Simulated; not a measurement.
**Single-point calculation, with input and output: K**

The run: single-point calculation of K (3 atoms in the cell). Method and program: DFT PBEsol, scalar-relativistic, plane waves, PAW, no spin polarisation.

The structure derives from a Materials Project entry.

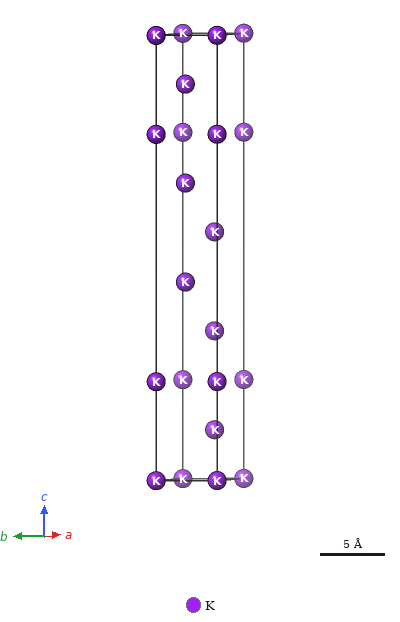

The structure (ball-and-stick view of the cell 3 times as large as that of the calculation, set on its symmetry axes, seen at an oblique angle).

## The input
```yaml
crystal:
  lattice:
    - [-2.3932142254, 4.1451686317, 0.0]
    - [-4.7864284508, 0.0, 0.0]
    - [-2.3932142254, 1.3817228772, 11.63857286]
  atoms:
    - { symbol: K, position: [0.0, 0.0, 0.0] }
    - { symbol: K, position: [0.22225839, 0.22225839, 0.33322483] }
    - { symbol: K, position: [0.77774161, 0.77774161, 0.66677517] }
basis:
  ecutwfc: 420
  fft_grid_basis: typed
kpoints:
  mp_grid: { grid: [9, 9, 8] }
hamiltonian:
  xc: pbesol
  pseudopotentials: { kind: paw }
scf:
  occupations: { method: gaussian, width: 0.05 }
  n_extra_bands: 6
output:
  forces: true
  stress: false
  eigenvalues: true
  bader: false
  write_density: false
  volumetric_format: npy
  band_densities:
    - { e_range: [-0.25, 0.25] }
    - { e_range: [-1.2, 0.0] }
    - { e_range: [0.0, 1.2] }
    - { e_range: [-15.66, -15.54] }
  dos:
    e_range: [-30, 8]
    de: 0.02
    method: { smearing: { sigma: 0.03, scheme: gaussian } }
    projected: { site_lists: { K: [K] } }
checkpoint:
  read: start.run
  write: ck
  compress: false
  write_wavefunctions: false
  write_every: 100000
```

Command:
```bash
dft run input.yaml --threads 1 --pin off --max-ram 2560MiB --backend cpu --events-out ev --progress --plain --runs-dir out
```

## What the program printed
```
Warning: crystal.symmetry: narrowed to the stabiliser of the k-point mesh — unitary ops 12 → 4; excluded 8 operations that carry a point of the 9×9×8 mesh (shift [0, 0, 0]) off the mesh (the run samples exactly the mesh kpoints.mp_grid names, as under crystal.symmetry.detect: false, and its converged state has the mesh's symmetry, not the crystal's; ε∞, the Born charges and the force constants of a linear response (`dielectric:` by the response, `phonons.method: dfpt`) are averaged over those of the crystal's operations that the state keeps within a tolerance, where `mesh_tensors`, `unaveraged_element` or `gamma_mean_max_change_ev_ang2` stands beside them; a row that `dielectric.field_direction` solves alone is averaged likewise, with nothing beside; a Γ-centred mesh of equal divisions is mapped onto itself by every operation and keeps the whole group, as does a half-shifted one under kpoints.further_shifts: images)
scf.n_extra_bands = 6 over 14 filled bands (N_el = 27.0): the run solves 20 bands
Engine: dft, aarch64-unknown-linux-gnu
Pseudopotentials: kind: paw
Pseudopotential: K, paw, valence charge 9, recommended cutoff 420 eV (normal), K.paw
Functional definition: PBEsol
  exchange = pbesol_x
  correlation = pbesol_c
Crystal: 3 atoms, lattice volume = 230.916 Å³
Basis set: ecut = 420 eV, 4413 PW (Γ), exchange–correlation on 64×64×160 points (8 copies of the dense FFT grid, shifted against one another)
Bands: 20, of which v1, the nominal top of the filled ones, is band 14 counted from 1 (13 counted from 0)
Symmetry: 4 space group operations
k-points: 185 of 648
Non-local potential: K, projectors of the file, l = 0: 3, l = 1: 2, l = 2: 2
PAW form: soft (Blöchl's): semilocal exchange-correlation on the pseudo side does not see the compensation charge
PAW frozen core: K, regenerated for the run's functional, and the local potential with it (the file was generated under x = pbe(κ = 0.804, μ = 0.2195149727645171), c = pbe(β = 0.06672455060314922))
PAW one-centre angular grid: K, 110 points (default); XC on 64 Gauss nodes
Initial density: read from a saved state, or passed on in memory by an earlier SCF of this step, an earlier step, the calling program or the single point that the run made first
Stability of the state it starts from, as read at its close in the unpolarized treatment: not read negative (Ritz values of 1 − χ₀K, real part plus size of imaginary part, from 0.98 to 1.4, by its mixing steps under the symmetry group of the SCF that read it)
Initial wavefunctions: pseudopotential atomic-orbital guess
Functional: x = pbesol(κ = 0.804, μ = 0.12345679012345678), c = pbesol(β = 0.046)
iter 1 solved again at ethr=3.89e-9 eV; its pass at ethr=3.10e-3 eV (dr2=1.05e-6 eV) is discarded
SCF iter   1: F=—  HF=-4548.070672 eV  |F-HF|=—  |Δ(HF+E_count)|=         —  Δρ=1.54e-6  dr2=1.09e-8  ethr=3.89e-9  ⟨swp⟩=4.4  Hψ=32933  notcnv=0
preconditioner: auto → Kerker (q_TF=auto, 1.908 Å⁻¹)  [metal: Δε(μ)=0.005 eV  Ē_g=2.650 eV  σ=0.050 eV  W_gap=0.06  n_scr=30 (ndim 8)  ℏωp=4.2 eV  f_vac=0.000  D(μ)=3.03/eV (n_scr^D=10)]
SCF iter   2: F=-4548.070673 eV  HF=-4548.070673 eV  |F-HF|=8.08e-10  |Δ(HF+E_count)|=   4.17e-7  Δρ=9.82e-7  dr2=6.16e-9  ethr=4.02e-11  ⟨swp⟩=6.3  Hψ=14095  notcnv=0
SCF 1 converged in 2 iterations: F = -4548.070673 eV  dr2 = 6.16e-9
  greatest PAW one-centre occupation: 0.987 electrons in one spin orbital (limit 2), on the K atom at site 0 (counted from 0), in its partial waves of l = 0
SCF converged after 2 iterations
Free energy (F): -4548.070673 eV
Harris-Foulkes:  -4548.070673 eV  (|F-HF|=8.08e-10)
Internal energy: -4548.066891 eV  (E = F + TS)
E sigma→0 (E₀):  -4548.068782 eV
Entropy (-TS):   -0.003781 eV (-1.260 meV/atom)
Fermi energy:    1.573222 eV
--- Per-component energies (eV) ---
  E_band       = -433.102921
  E_kinetic    = 755.345270
  E_local      = -2295.362696  (includes V_loc(G=0)·N_el)
  E_nonlocal   = 41.343021
  E_hartree    = 819.182798
  E_xc         = -395.624789
  E_vxc        = -484.610477  (∫ρ·V_xc dr)
  E_paw        = -2285.388759  (= ΣΔE_a)
  E_vpaw       = -88.182557  (= ΣTr[D̂ρ^β])
  E_aug_tail   = -0.000010  (compensation charges beyond the density's cutoff)
  E_ewald      = -1187.885381
  E_core_change = 0.323655  (= ΣΔE_core)
  E_smearing   = -0.003781  (= −TS)
  E_closure    = -0.000000  (closes the sum)
  Σ components = -4548.070673   (vs F -4548.070673, Δ=0.00e0)
--- Forces (eV/Å), atoms counted from 1 ---
  atom   1  K     -0.00000000    -0.00000000     0.00000000
  atom   2  K     -0.00001919     0.00001108     0.00094690
  atom   3  K      0.00001919    -0.00001108    -0.00094690
  max |Σ_I F_I| component: 0.00e0 eV/Å
--- Band table (eV; the first three rows and the last of 185) ---
  k-point 0: bands = ["-30.4838", "-30.4814", "-30.4814", "-14.0434", "-14.0434", "-14.0066", "-14.0066", "-14.0064", "-14.0064", "-14.0002", "-14.0002", "-13.9995", "-0.5599", "0.6480", "0.6487", "3.5179", "3.5202", "5.5307", "5.5308", "5.6130"]
  k-point 1: bands = ["-30.4837", "-30.4818", "-30.4811", "-14.0494", "-14.0364", "-14.0074", "-14.0074", "-14.0055", "-14.0055", "-14.0005", "-14.0003", "-14.0003", "-0.5400", "0.3773", "0.9465", "3.1324", "3.9018", "5.5311", "5.5311", "5.6134"]
  k-point 2: bands = ["-30.4836", "-30.4822", "-30.4809", "-14.0539", "-14.0289", "-14.0080", "-14.0080", "-14.0044", "-14.0044", "-14.0035", "-14.0008", "-14.0008", "-0.4804", "0.1364", "1.2678", "2.7472", "4.2754", "5.4910", "5.5261", "5.5261"]
  k-point 184: bands = ["-30.4807", "-30.4800", "-30.4800", "-14.0538", "-14.0493", "-14.0460", "-14.0266", "-14.0236", "-14.0184", "-14.0164", "-14.0117", "-14.0112", "1.7604", "1.8539", "2.3471", "2.5298", "2.9362", "3.0945", "3.9439", "4.0871"]
--- Band densities, each state counted as filled ---
  window                                       electrons  max residual (eV)  cut levels
  e_range: [-0.25, 0.25]                        1.141975             7.2e-5           0
  e_range: [-1.2, 0]                            2.135802             3.7e-6           0
  e_range: [0, 1.2]                             3.870370             4.3e-4           0
  e_range: [-15.66, -15.54]                    18.000000             2.3e-6           0
```

## Summary

- outcome: converged
- space group (tolerance 0.01 Å): R-3m (166)
- electrons treated: 27
- free energy: −4548.0707 eV
- Fermi energy: 1.573 eV
- gap on the k-point mesh: none (metallic)
- largest force (length of the vector): 0.001 eV/Å
- hardware: 1 thread of Arm Neoverse N1, 98 GiB of memory available, shared host
- wall time: 62 s
- peak memory: 0.82 GiB

The program warns: the k-point mesh lowers the symmetry that the run can use.
